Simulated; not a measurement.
# Charge states of H_i in MgH₂

An H interstitial, placed in a void with 6 neighbours (H_i) in MgH₂ (Pbcn), in a supercell of 96 atoms. The energies are PBEsol results of an electronic-structure code. Formation energies are given with chemical potentials of the pure elements. For H this is the H-rich limit, where the defect costs the least; under Mg-rich conditions every energy is 0.31 eV higher. Each straight piece belongs to one charge state, whose charge is the slope; dots mark the transition levels.

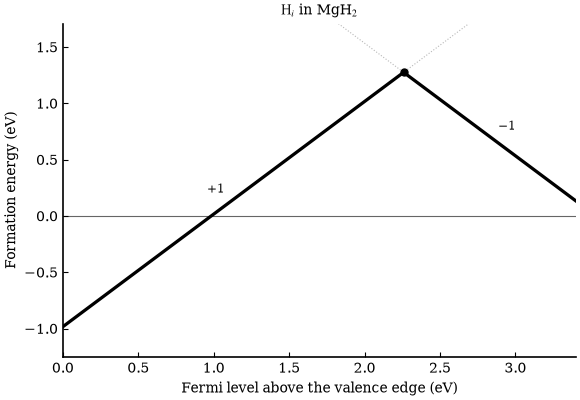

From the valence edge to the conduction edge the lowest charge state goes +1 → −1. The transition level is ε(+1/−1) = 2.26 eV above the valence edge. 0 is never the lowest state: the defect goes from +1 straight to −1, which is called negative-U behaviour. The formation energy is negative below about 1.0 eV; the crystal would take up the defect until the Fermi level leaves that range.

| charge state | formation energy at the valence edge (eV) | at the conduction edge (eV) |
| --- | --- | --- |
| +1 | −0.98 | 2.42 |
| 0 | 2.16 | 2.16 |
| −1 | 3.53 | 0.13 |

Charge states from +1 to −1 were run. Only this site was run; in some charge states another one may be lower. The corrections for finite cell size reach 0.19 eV. PBEsol gives a gap of 3.40 eV, probably less than the measured one, and it can misplace deep levels by an eV or more. The host's structure is taken as given; whether MgH₂ has it at room conditions isn't tested.

Unless a measurement is named, the values are calculated.

Wall times in the study that this comes from, which may hold more runs than are used here, all on 4 threads of Arm Neoverse V1, shared host:

| run | level | formula | atoms | charge | k-mesh | cutoff | runs | wall time |
| --- | --- | --- | --- | --- | --- | --- | --- | --- |
| SCF | PBEsol | MgH2 | 12 | 0 | 6×5×6 | 420 eV | 1 | 2.7 s |
| SCF | PBEsol | MgH2 | 96 | 0 | 1×1×1 | 420 eV | 1 | 6.5 s |
| relaxation of atoms | PBEsol | MgH2 | 96 | 0 | 1×1×1 | 420 eV | 2 | 12 to 47 s each |
| relaxation of atoms | PBEsol | Mg32H65 | 97 | -1 | 1×1×1 | 420 eV | 1 | 86 s |
| relaxation of atoms | PBEsol, spin-polarised | Mg32H65 | 97 | 0 | 1×1×1 | 420 eV | 1 | 2.1 min |
| relaxation of atoms | PBEsol | Mg32H65 | 97 | +1 | 1×1×1 | 420 eV | 1 | 2.7 min |
| relaxation of atoms | PBEsol | MgH2 | 24 | 0 | 2×1×2 | 420 eV | 1 | 2.7 s |
| SCF and bands | PBEsol | MgH2 | 12 | 0 | 6×5×6 | 420 eV | 2 | 13 to 14 s each |
| SCF, from a saved state | PBEsol | Mg32H65 | 97 | -1 | 2×2×2 | 420 eV | 1 | 89 s |
| SCF, from a saved state | PBEsol, spin-polarised | Mg32H65 | 97 | 0 | 2×2×2 | 420 eV | 2 | 2.7 min each |
| SCF and fields at the nuclei, from a saved state | PBEsol, spin-polarised | Mg32H65 | 97 | 0 | 2×2×2 | 420 eV | 1 | 3 min |
| SCF, from a saved state | PBEsol | Mg32H65 | 97 | +1 | 2×2×2 | 420 eV | 1 | 85 s |
| SCF | PBEsol | MgH2 | 24 | 0 | 4×2×4 | 420 eV | 1 | 1.9 s |
| place-levels (post-processing) | PBEsol | Mg32H65 | 97 | 0 | – | – | 1 | 0.54 s |

Each time is that of one step. Some steps read the files of earlier runs, which need not all be listed here.
